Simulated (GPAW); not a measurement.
## Cost against accuracy in the optics of SiC (Moissanite 3C)

Aim: to see which settings the spectrum of SiC (Moissanite 3C) depends on, and what each costs.

Method: DFT, LDA, plane-wave PAW (GPAW data sets), scalar-relativistic, RPA, optical limit, in GPAW 26.7.0.

## 1. The structure

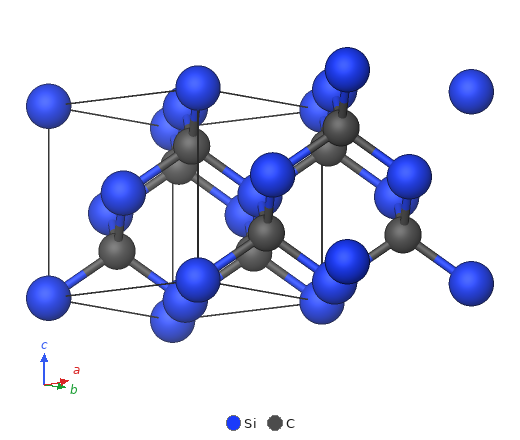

Start, viewed from a free direction; silicon blue, carbon dark grey. 2×1×1 cells are drawn. This picture shows the conventional cell, with its axes. Bonds to atoms that aren't drawn are left out. Some periodic images of atoms are drawn too.

Coordinates:

```cif
data_structure
_symmetry_space_group_name_H-M 'P 1'
_symmetry_Int_Tables_number 1
_cell_length_a 3.0816
_cell_length_b 3.0816
_cell_length_c 3.0816
_cell_angle_alpha 60.000
_cell_angle_beta 60.000
_cell_angle_gamma 60.000
_cell_volume 20.69
loop_
_atom_site_label
_atom_site_type_symbol
_atom_site_fract_x
_atom_site_fract_y
_atom_site_fract_z
_atom_site_occupancy
Si1 Si 0.00000 0.00000 0.00000 1
C2 C 0.75000 0.75000 0.75000 1
```

## 2. Bands for the response

At the fixed density, many empty bands are solved on the mesh of the response, since the spectrum sums over them.

This step: DFT, LDA, plane-wave PAW (GPAW data sets), scalar-relativistic, bands at fixed density (GPAW 26.7.0).

nscf.py

```python
from ase.dft.bandgap import bandgap
from gpaw import GPAW, FermiDirac

calc = GPAW('gs.gpw').fixed_density(kpts={'size': (14, 14, 14), 'gamma': True}, nbands=28, convergence={'bands': 22},
                                    occupations=FermiDirac(0.001), txt='nscf.txt')
print('gap (eV)', bandgap(calc, output=None)[0])
print('direct gap (eV)', bandgap(calc, direct=True, output=None)[0])
print('top band over the Fermi level (eV)', min(calc.get_eigenvalues(kpt=k)[21] for k in range(len(calc.get_ibz_k_points()))) - calc.get_fermi_level())
calc.write('full.gpw', mode='all')
```

Started as:

```sh
> OMP_NUM_THREADS=1 python nscf.py
```

Numbers of over 12 decimals in the logs are rounded to 6 here.

The log of the run:

```text
Diagonalizing LCAO Hamiltonian
Converting LCAO to pw mode
convergence criteria:
- Maximum integral of absolute [eigenst]ate change: 4e-08 eV^2 / valence electron
maximum number of iterations: 150

SCF iterations
|iter     |      energy | eigst |  dens |
|iter:   1||             | +3.34 |       |
|iter:   2||             | +1.53 |       |
|iter:   3||             | -0.84 |       |
|iter:   4||             | -2.53 |       |
|iter:   5||             | -4.44 |       |
|iter:   6||             | -6.01 |       |
|iter:   7||             | -7.21 |       |
|iter:   8||             | -8.15c|       |
SCF steps: 8
  __  _  _
 | _ |_)|_||  |
 |__||  | ||/\| - 26.7.0

Versions:
  Python: 3.12.14
  ASE:    3.29.0
  Numpy:  2.5.5
  Scipy:  1.18.1
  Libxc:  7.0.0

Input parameters:
  mode=PW(ecut=500.0),
  convergence={'bands': 22},
  gpts=array([16, 16, 16]),
  kpts=MonkhorstPack(size=(14, 14, 14), gamma=True),
  maxiter=150,
  nbands=28,
  occupations=Occupations(name='fermi-dirac', width=0.001, fixmagmom=False),
  parallel={},
  xc=XC(name='LDA')

--- standard output ---
gap (eV) 1.313065
direct gap (eV) 4.508023
top band over the Fermi level (eV) 36.373684
```

Run time: 21 s. Hardware: 1 thread of Arm Neoverse V1, shared host; peak memory 0.16 GiB.

Read-outs, printed or worked out from the files:

```
gap on the k-mesh      : 1.313 eV
direct gap on the mesh : 4.508 eV
```

## 3. Dielectric function, RPA

Local fields let the induced charge screen the field inside the cell, which as a rule lowers ε, most along directions where the density is uneven.

This step: DFT, LDA, plane-wave PAW (GPAW data sets), scalar-relativistic, RPA, optical limit (GPAW 26.7.0).

df.py

```python
from gpaw.response.df import DielectricFunction

df = DielectricFunction('full.gpw', frequencies={'type': 'nonlinear', 'domega0': 0.03, 'omega2': 8},
                        ecut=50,
                        eta=0.15,
                        nbands=22,
                        txt='df.txt')
for direction in ['x']:
    df.get_dielectric_function(xc='RPA', direction=direction, filename=f'df_{direction}.csv')
```

Started as:

```sh
> OMP_NUM_THREADS=1 python df.py
```

The log of the run:

```text
Using integrator: PointIntegrator
NonLinearFrequencyDescriptor(from 0.000 to 59.990 eV, 488 points)
Nonperiodic BCs:  [False False False]
Using integrator: PointIntegrator
NonLinearFrequencyDescriptor(from 0.000 to 59.990 eV, 488 points)
Nonperiodic BCs:  [False False False]

Calculating chi0 body with:
    Ground state adapter containing:
    Number of spins: 1
    Number of kpoints: 2744
    Number of irreducible kpoints: 104
    Number of completely occupied states: 4
    Number of partially occupied states: 4

    Linear response parametrization:
    q_c: [0.0, 0.0, 0.0]
[...]
Calculating chi0 optical extensions with:
    Ground state adapter containing:
    Number of spins: 1
    Number of kpoints: 2744
    Number of irreducible kpoints: 104
    Number of completely occupied states: 4
    Number of partially occupied states: 4

    Linear response parametrization:
    Number of frequency points: 488
    Planewave cutoff: 50.0
    Number of bands: 22
    Number of planewaves: 15
    Broadening (eta): 0.15
Integrating chi0 head and wings.

Symmetries of q_c:
    Direct symmetries (Uq -> q): 24
    Indirect symmetries (TUq -> q): 24
In total 48 allowed symmetries.

104 groups of equivalent kpoints. 96.209913% reduction.

Integral kind: spectral function wings
```

Wall time 3.9 s (1 thread); peak memory 0.2 GiB.

Read-outs, printed or worked out from the files:

- electronic dielectric constant ε∞, mean over x, y and z (by symmetry where fewer were run): 6.819
- main peak of Im epsilon, first axis: 6.742 eV

The Im ε, E ∥ x has structure finer than the step of the table below, so its rows give means over 0.5 eV, whole bins alone (the curve runs from 0 to 14.0 eV). Peaks (eV: height): 6.76: 22.2, 8.21: 14.4.

Values under the direct gap are tails of Lorentzian lines. Table of Im ε, E ∥ x by photon energy; means over each step:

| photon energy (eV) | Im ε, E ∥ x |
| --- | --- |
| 0.5 | 0.0168 |
| 1.0 | 0.0349 |
| 1.5 | 0.0556 |
| 2.0 | 0.0812 |
| 2.5 | 0.115 |
| 3.0 | 0.165 |
| 3.5 | 0.249 |
| 4.0 | 0.440 |
| 4.5 | 1.40 |
| 5.0 | 3.25 |
| 5.5 | 6.41 |
| 6.0 | 9.82 |
| 6.5 | 17.0 |
| 7.0 | 17.5 |
| 7.5 | 9.35 |
| 8.0 | 11.9 |
| 8.5 | 11.2 |
| 9.0 | 8.22 |
| 9.5 | 6.64 |
| 10.0 | 6.39 |
| 10.5 | 5.11 |
| 11.0 | 3.45 |
| 11.5 | 2.56 |
| 12.0 | 2.69 |
| 12.5 | 2.86 |
| 13.0 | 1.99 |
| 13.5 | 1.82 |

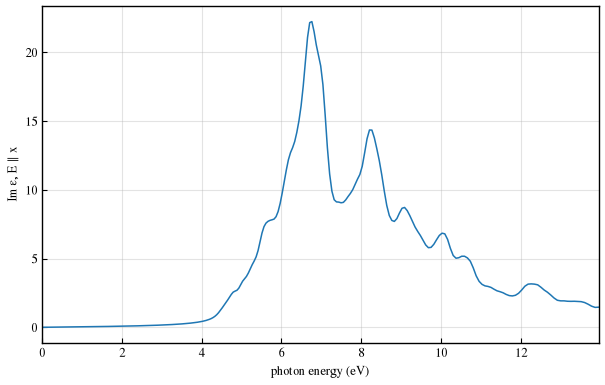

Im ε, E ∥ x, plotted against photon energy.

## 4. Scissors of 0.4 eV

A scissors shift moves all empty bands up rigidly, as a cheap stand-in for the quasiparticle correction.

df.py, as its differences from that of step 3:

```diff
@@ -6,2 +6,3 @@
                         nbands=22,
+                        eshift=0.4,
                         txt='df.txt')
```

Started as:

```sh
> OMP_NUM_THREADS=1 python df.py
```

The log of the run:

```text
Using integrator: PointIntegrator
NonLinearFrequencyDescriptor(from 0.000 to 59.990 eV, 488 points)
Nonperiodic BCs:  [False False False]
Using integrator: PointIntegrator
NonLinearFrequencyDescriptor(from 0.000 to 59.990 eV, 488 points)
Nonperiodic BCs:  [False False False]

Calculating chi0 body with:
    Ground state adapter containing:
    Number of spins: 1
    Number of kpoints: 2744
    Number of irreducible kpoints: 104
    Number of completely occupied states: 4
    Number of partially occupied states: 4

    Linear response parametrization:
    q_c: [0.0, 0.0, 0.0]
[...]
Calculating chi0 optical extensions with:
    Ground state adapter containing:
    Number of spins: 1
    Number of kpoints: 2744
    Number of irreducible kpoints: 104
    Number of completely occupied states: 4
    Number of partially occupied states: 4

    Linear response parametrization:
    Number of frequency points: 488
    Planewave cutoff: 50.0
    Number of bands: 22
    Number of planewaves: 15
    Broadening (eta): 0.15
Integrating chi0 head and wings.

Symmetries of q_c:
    Direct symmetries (Uq -> q): 24
    Indirect symmetries (TUq -> q): 24
In total 48 allowed symmetries.

104 groups of equivalent kpoints. 96.209913% reduction.

Integral kind: spectral function wings
```

It took 3.9 s on 1 thread; peak memory 0.2 GiB.

This step gave:

```
electronic dielectric constant ε∞, mean over x, y and z (by symmetry where fewer were run) : 6.530
main peak of Im epsilon, first axis                                                        : 7.144 eV
```

The Im ε has structure finer than the step of the table below, so its rows give means over 1 eV, whole bins alone (the curve runs from 0 to 14.0 eV). Peaks (eV: height): base run 6.8: 22.2, 8.2: 14.4; scissors of 0.4 eV 7.2: 22.3, 8.6: 14.4.

The runs together. Im ε against photon energy; means over each step:

| photon energy (eV) | base run | scissors of 0.4 eV |
| --- | --- | --- |
| 1 | 0.0352 | 0.0294 |
| 2 | 0.0823 | 0.0672 |
| 3 | 0.169 | 0.131 |
| 4 | 0.524 | 0.292 |
| 5 | 3.43 | 1.81 |
| 6 | 10.3 | 6.91 |
| 7 | 16.0 | 17.2 |
| 8 | 11.6 | 10.4 |
| 9 | 8.24 | 10.6 |
| 10 | 6.00 | 6.84 |
| 11 | 3.66 | 4.78 |
| 12 | 2.72 | 2.61 |
| 13 | 2.13 | 2.62 |

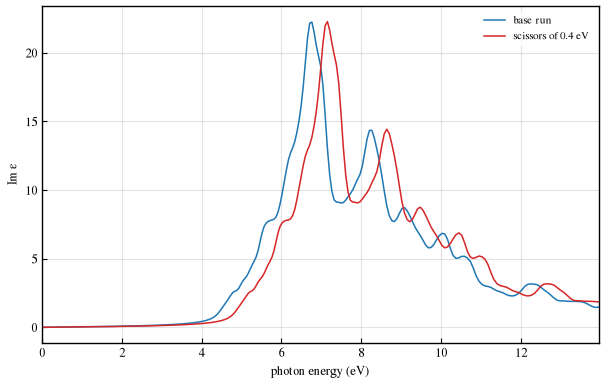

Im ε, plotted against photon energy.

ε∞ goes from 6.82 to 6.53 and the main peak goes from 6.74 to 7.14 eV, at about the same cost with the bands' step included (this step alone took 3.9 s, against 3.9 s).

## 5. Scissors of 0.8 eV

df.py, as its differences from that of step 4:

```diff
@@ -6,3 +6,3 @@
                         nbands=22,
-                        eshift=0.4,
+                        eshift=0.8,
                         txt='df.txt')
```

Started as:

```sh
> OMP_NUM_THREADS=1 python df.py
```

The log of the run:

```text
Using integrator: PointIntegrator
NonLinearFrequencyDescriptor(from 0.000 to 59.990 eV, 488 points)
Nonperiodic BCs:  [False False False]
Using integrator: PointIntegrator
NonLinearFrequencyDescriptor(from 0.000 to 59.990 eV, 488 points)
Nonperiodic BCs:  [False False False]

Calculating chi0 body with:
    Ground state adapter containing:
    Number of spins: 1
    Number of kpoints: 2744
    Number of irreducible kpoints: 104
    Number of completely occupied states: 4
    Number of partially occupied states: 4

    Linear response parametrization:
    q_c: [0.0, 0.0, 0.0]
[...]
Calculating chi0 optical extensions with:
    Ground state adapter containing:
    Number of spins: 1
    Number of kpoints: 2744
    Number of irreducible kpoints: 104
    Number of completely occupied states: 4
    Number of partially occupied states: 4

    Linear response parametrization:
    Number of frequency points: 488
    Planewave cutoff: 50.0
    Number of bands: 22
    Number of planewaves: 15
    Broadening (eta): 0.15
Integrating chi0 head and wings.

Symmetries of q_c:
    Direct symmetries (Uq -> q): 24
    Indirect symmetries (TUq -> q): 24
In total 48 allowed symmetries.

104 groups of equivalent kpoints. 96.209913% reduction.

Integral kind: spectral function wings
```

Elapsed: 4 s, on 1 thread; peak memory 0.2 GiB.

This step gave:

- electronic dielectric constant ε∞, mean over x, y and z (by symmetry where fewer were run): 6.270
- main peak of Im epsilon, first axis: 7.544 eV

The Im ε has structure finer than the step of the table below, so its rows give means over 1 eV, whole bins alone (the curve runs from 0 to 14.0 eV). Peaks (eV: height): base run 6.8: 22.2, 8.2: 14.4; scissors of 0.8 eV 7.6: 22.3, 9.0: 14.4.

The runs together. Im ε against photon energy; means over each step:

| photon energy (eV) | base run | scissors of 0.8 eV |
| --- | --- | --- |
| 1 | 0.0352 | 0.0249 |
| 2 | 0.0823 | 0.0558 |
| 3 | 0.169 | 0.104 |
| 4 | 0.524 | 0.206 |
| 5 | 3.43 | 0.829 |
| 6 | 10.3 | 4.56 |
| 7 | 16.0 | 12.7 |
| 8 | 11.6 | 14.0 |
| 9 | 8.24 | 11.6 |
| 10 | 6.00 | 7.56 |
| 11 | 3.66 | 5.82 |
| 12 | 2.72 | 3.14 |
| 13 | 2.13 | 2.78 |

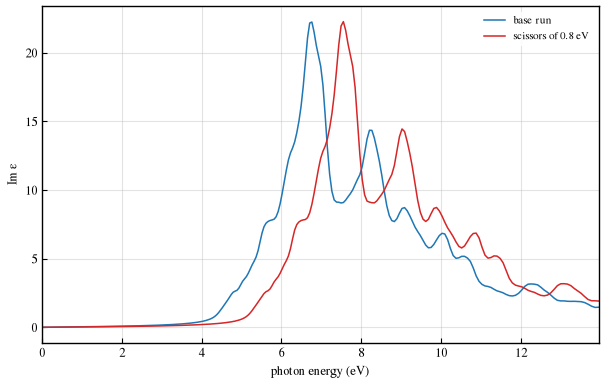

Im ε against photon energy.

ε∞ goes from 6.82 to 6.27 and the main peak goes from 6.74 to 7.54 eV, at about the same cost with the bands' step included (this step alone took 4 s, against 3.9 s).

## 6. Scissors of 1.2 eV

df.py, as its differences from that of step 5:

```diff
@@ -6,3 +6,3 @@
                         nbands=22,
-                        eshift=0.8,
+                        eshift=1.2,
                         txt='df.txt')
```

Started as:

```sh
> OMP_NUM_THREADS=1 python df.py
```

The log of the run:

```text
Using integrator: PointIntegrator
NonLinearFrequencyDescriptor(from 0.000 to 59.990 eV, 488 points)
Nonperiodic BCs:  [False False False]
Using integrator: PointIntegrator
NonLinearFrequencyDescriptor(from 0.000 to 59.990 eV, 488 points)
Nonperiodic BCs:  [False False False]

Calculating chi0 body with:
    Ground state adapter containing:
    Number of spins: 1
    Number of kpoints: 2744
    Number of irreducible kpoints: 104
    Number of completely occupied states: 4
    Number of partially occupied states: 4

    Linear response parametrization:
    q_c: [0.0, 0.0, 0.0]
[...]
Calculating chi0 optical extensions with:
    Ground state adapter containing:
    Number of spins: 1
    Number of kpoints: 2744
    Number of irreducible kpoints: 104
    Number of completely occupied states: 4
    Number of partially occupied states: 4

    Linear response parametrization:
    Number of frequency points: 488
    Planewave cutoff: 50.0
    Number of bands: 22
    Number of planewaves: 15
    Broadening (eta): 0.15
Integrating chi0 head and wings.

Symmetries of q_c:
    Direct symmetries (Uq -> q): 24
    Indirect symmetries (TUq -> q): 24
In total 48 allowed symmetries.

104 groups of equivalent kpoints. 96.209913% reduction.

Integral kind: spectral function wings
```

Elapsed: 3.9 s, on 1 thread; peak memory 0.2 GiB.

Read-outs, printed or worked out from the files:

| Item | Value |
| --- | --- |
| electronic dielectric constant ε∞, mean over x, y and z (by symmetry where fewer were run) | 6.034 |
| main peak of Im epsilon, first axis | 7.944 eV |

The Im ε has structure finer than the step of the table below, so its rows give means over 0.5 eV, whole bins alone (the curve runs from 0 to 14.0 eV). Peaks (eV: height): base run 6.76: 22.2, 8.21: 14.4; scissors of 1.2 eV 7.97: 22.2, 9.42: 14.4.

The runs together. Table of Im ε by photon energy; means over each step:

| photon energy (eV) | base run | scissors of 1.2 eV |
| --- | --- | --- |
| 0.5 | 0.0168 | 0.0103 |
| 1.0 | 0.0349 | 0.0211 |
| 1.5 | 0.0556 | 0.0330 |
| 2.0 | 0.0812 | 0.0467 |
| 2.5 | 0.115 | 0.0632 |
| 3.0 | 0.165 | 0.0842 |
| 3.5 | 0.249 | 0.112 |
| 4.0 | 0.440 | 0.153 |
| 4.5 | 1.40 | 0.219 |
| 5.0 | 3.25 | 0.347 |
| 5.5 | 6.41 | 0.839 |
| 6.0 | 9.82 | 2.49 |
| 6.5 | 17.0 | 4.93 |
| 7.0 | 17.5 | 8.20 |
| 7.5 | 9.35 | 13.5 |
| 8.0 | 11.9 | 20.3 |
| 8.5 | 11.2 | 11.0 |
| 9.0 | 8.22 | 10.3 |
| 9.5 | 6.64 | 13.1 |
| 10.0 | 6.39 | 8.44 |
| 10.5 | 5.11 | 7.65 |
| 11.0 | 3.45 | 6.25 |
| 11.5 | 2.56 | 5.69 |
| 12.0 | 2.69 | 4.28 |
| 12.5 | 2.86 | 2.83 |
| 13.0 | 1.99 | 2.44 |
| 13.5 | 1.82 | 3.06 |

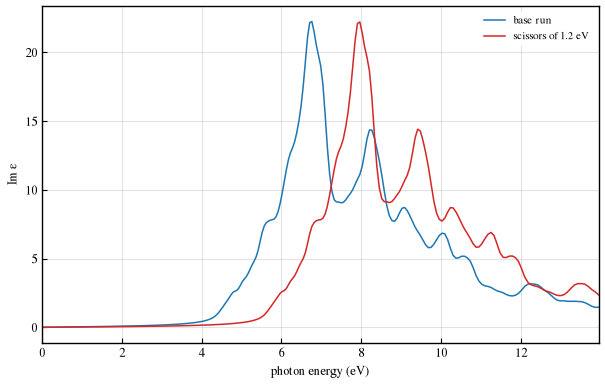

Im ε against photon energy.

ε∞ goes from 6.82 to 6.03 and the main peak goes from 6.74 to 7.94 eV, at about the same cost with the bands' step included (this step alone took 3.9 s, against 3.9 s).

## 7. Scissors of 1.6 eV

df.py, as its differences from that of step 6:

```diff
@@ -6,3 +6,3 @@
                         nbands=22,
-                        eshift=1.2,
+                        eshift=1.6,
                         txt='df.txt')
```

Started as:

```sh
> OMP_NUM_THREADS=1 python df.py
```

The log of the run:

```text
Using integrator: PointIntegrator
NonLinearFrequencyDescriptor(from 0.000 to 59.990 eV, 488 points)
Nonperiodic BCs:  [False False False]
Using integrator: PointIntegrator
NonLinearFrequencyDescriptor(from 0.000 to 59.990 eV, 488 points)
Nonperiodic BCs:  [False False False]

Calculating chi0 body with:
    Ground state adapter containing:
    Number of spins: 1
    Number of kpoints: 2744
    Number of irreducible kpoints: 104
    Number of completely occupied states: 4
    Number of partially occupied states: 4

    Linear response parametrization:
    q_c: [0.0, 0.0, 0.0]
[...]
Calculating chi0 optical extensions with:
    Ground state adapter containing:
    Number of spins: 1
    Number of kpoints: 2744
    Number of irreducible kpoints: 104
    Number of completely occupied states: 4
    Number of partially occupied states: 4

    Linear response parametrization:
    Number of frequency points: 488
    Planewave cutoff: 50.0
    Number of bands: 22
    Number of planewaves: 15
    Broadening (eta): 0.15
Integrating chi0 head and wings.

Symmetries of q_c:
    Direct symmetries (Uq -> q): 24
    Indirect symmetries (TUq -> q): 24
In total 48 allowed symmetries.

104 groups of equivalent kpoints. 96.209913% reduction.

Integral kind: spectral function wings
```

Wall time 3.9 s (1 thread); peak memory 0.2 GiB.

Read-outs, printed or worked out from the files:

| Property | Result |
| --- | --- |
| electronic dielectric constant ε∞, mean over x, y and z (by symmetry where fewer were run) | 5.820 |
| main peak of Im epsilon, first axis | 8.342 eV |

(Part 1 of 2 ends here.)

[Machine, clock and banner lines and Python warnings are left out of the logs.]

[Logs are printed without paths, hosts, clocks, repeated set-up lines and the standing remarks that a program may print on its own settings, such as how far it seeks lower states.]

[Hosts, paths, dates, database ids (printed as entryN), source tags and the programs' standing remarks are cut or masked in the printed files.]
